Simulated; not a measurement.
**HCl: geometry relaxation**

The run: geometry relaxation of HCl. Method and program: RKS PBE0-D4/def2-TZVP.

Figures and captions count atoms from 1; the log counts them from 0 in places.

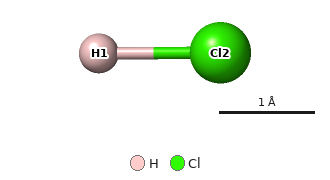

**Figure 1.** The starting structure (ball-and-stick view, seen on its broad side; atoms are numbered from 1 in the order of the input).

Input file:
```yaml
crystal:
  periodic: [false, false, false]
  atoms:
    - {symbol: H, position_ang: [1.202748, 1.833980, 2.675991]}
    - {symbol: Cl, position_ang: [0.927127, 2.963097, 2.117527]}
basis:
  gaussian: {orbitals: def2-TZVP}
hamiltonian: {xc: pbe0, dispersion: d4}
relax: {f_tol: 0.005, max_steps: 200}
```

Run on 4 CPU threads, shared host.

Launch command:
```bash
dft run in.yaml --threads 4 --pin off --events-out ev --progress --plain --max-ram 66560MiB --backend cpu
```

Output:
```
Functional definition: PBE0
  name "PBE0"
  cite "Adamo & Barone, J. Chem. Phys. 110, 6158 (1999) doi:10.1063/1.478522"
  cite "Perdew, Burke & Ernzerhof, Phys. Rev. Lett. 77, 3865 (1996) doi:10.1103/PhysRevLett.77.3865"
  parent pbe
  parameter a = 0.25
  parameter kappa = 0.804
  parameter beta = 0.06672455060314922
  exchange = (1 - a)*pbe_x(kappa = kappa, mu = beta*pi^2/3) + a*exact_x
  correlation = pbe_c(beta = beta)
312 factors; their error is unknown
mean field evaluation 1: about -12535.0572 eV, gradient 9.4e0 eV
mean field evaluation 2: about -12535.1367 eV, gradient 8.7e0 eV
mean field evaluation 4: about -12535.2760 eV, gradient 2.2e-1 eV
mean field evaluation 8: about -12535.3147 eV, gradient 5.8e-4 eV
mean field -12535.31466297 eV, -460.6643171229 hartree, gradient 4.2e-5 eV, S^2 0.000000; 0 other end points of the search recorded, 0 dependent functions left out
the calculation of the forces begins
reference -12535.31467837 eV, -460.6643176888 hartree; 9, 9 occupied and 34, 34 virtual orbitals, 312 factors
relax step   1: F+E_penalty+E_count = -12535.31924922 eV  Δ(F+E_penalty+E_count) = +0.000e0 eV  max|allowed force component| = 2.922e-1 eV/Å  Δτ_max = 0.0000 Å  (21 SCF iters, accepted)
these checks for a lower state are left out or cut short: starts, cluster_reference, orbital_swaps, neighbouring_geometries, increment
312 factors; their error is unknown
mean field evaluation 16: about -12535.3162 eV, gradient 9.5e-6 eV
mean field -12535.31616374 eV, -460.6643722748 hartree, gradient 9.8e-6 eV, S^2 0.000000; 0 other end points of the search recorded, 0 dependent functions left out
the calculation of the forces begins
reference -12535.31617910 eV, -460.6643728395 hartree; 9, 9 occupied and 34, 34 virtual orbitals, 312 factors
relax step   2: F+E_penalty+E_count = -12535.32074501 eV  Δ(F+E_penalty+E_count) = -1.496e-3 eV  max|allowed force component| = 1.193e-1 eV/Å  Δτ_max = 0.0032 Å  (25 SCF iters, accepted)
these checks for a lower state are left out or cut short: starts, cluster_reference, orbital_swaps, neighbouring_geometries, increment
312 factors; their error is unknown
mean field -12535.31645838 eV, -460.6643831027 hartree, gradient 1.0e-5 eV, S^2 0.000000; 0 other end points of the search recorded, 0 dependent functions left out
the calculation of the forces begins
reference -12535.31647372 eV, -460.6643836666 hartree; 9, 9 occupied and 34, 34 virtual orbitals, 312 factors
relax step   3: F+E_penalty+E_count = -12535.32103623 eV  Δ(F+E_penalty+E_count) = -2.912e-4 eV  max|allowed force component| = 2.092e-3 eV/Å  Δτ_max = 0.0022 Å  (25 SCF iters, accepted)
312 factors; their error is unknown
mean field evaluation 32: about -12535.1426 eV, gradient 8.7e0 eV
```

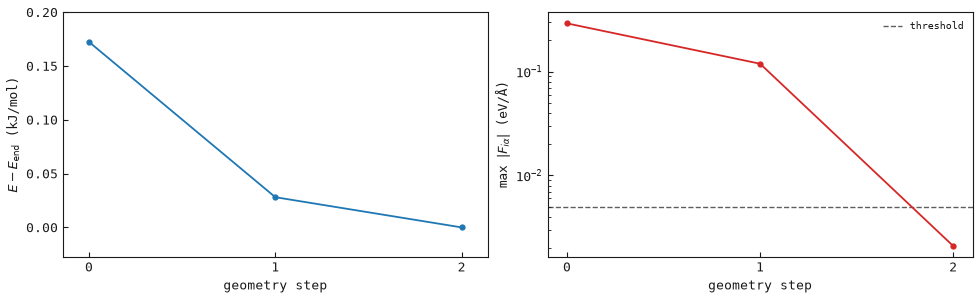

**Figure 2.** Progress of the relaxation, step by step (the first geometry is step 0 here and step 1 in the log). The energy falls by 0.17 kJ/mol in 2 geometry steps. The largest force component goes from 0.29 to 0.0021 eV/Å. The largest moves after the best rigid fit, 0.005 Å, are those of H1 and Cl2. By element the largest moves are H 0.005 Å, Cl 0.005 Å. Among the contacts that change: H1–Cl2 1.289 → 1.279 Å. (Atoms are counted from 1 in the order of the input.)

```
mean field -12535.31645838 eV, -460.6643831027 hartree, gradient 1.0e-5 eV, S^2 0.000000; 1 other end points of the search recorded, 0 dependent functions left out
the calculation of the forces begins
reference -12535.31647372 eV, -460.6643836666 hartree; 9, 9 occupied and 34, 34 virtual orbitals, 312 factors
Total energy: -12535.32105157 eV, -460.6645518994 hartree
Atom 0 at     1.201606     1.838657     2.673678 Å, force     0.000511    -0.002092     0.001035 eV/Å
Atom 1 at     0.928269     2.958420     2.119840 Å, force    -0.000511     0.002092    -0.001035 eV/Å
Dipole moment:     0.056130    -0.229942     0.113730 e Å
```

Trajectory as extended XYZ (Å, eV, eV/Å), 3 frames, from step=1 to step=3:
```
2
Properties=species:S:1:pos:R:3:forces:R:3 step=1 energy=-12535.31925
H     1.2027    1.8340    2.6760   -0.0713   0.2922  -0.1445
Cl    0.9271    2.9631    2.1175    0.0713  -0.2922   0.1445
2
Properties=species:S:1:pos:R:3:forces:R:3 step=2 energy=-12535.32075
H     1.2021    1.8368    2.6746   -0.0291   0.1193  -0.0590
Cl    0.9278    2.9603    2.1189    0.0291  -0.1193   0.0590
2
Properties=species:S:1:pos:R:3:forces:R:3 step=3 energy=-12535.32104
H     1.2016    1.8387    2.6737    0.0005  -0.0021   0.0010
Cl    0.9283    2.9584    2.1198   -0.0005   0.0021  -0.0010
```

Results in brief:

```csv
quantity,value
outcome,converged
total energy,−12535.3211 eV
mean-field energy,−12535.3165 eV
dispersion energy,−0.0046 eV
SCF solution under orbital rotations,stable
largest force (length of the vector) at the end,0.002 eV/Å
dipole moment,1.26 D
peak memory,1.2 GiB
```

Timing: the PBE0-D4/def2-TZVP relaxation behind this (2 atoms in its input) took 0.45 s of wall time on 4 threads of AMD EPYC 7R13. The machine was shared, so the time is rough. The program was a development build.
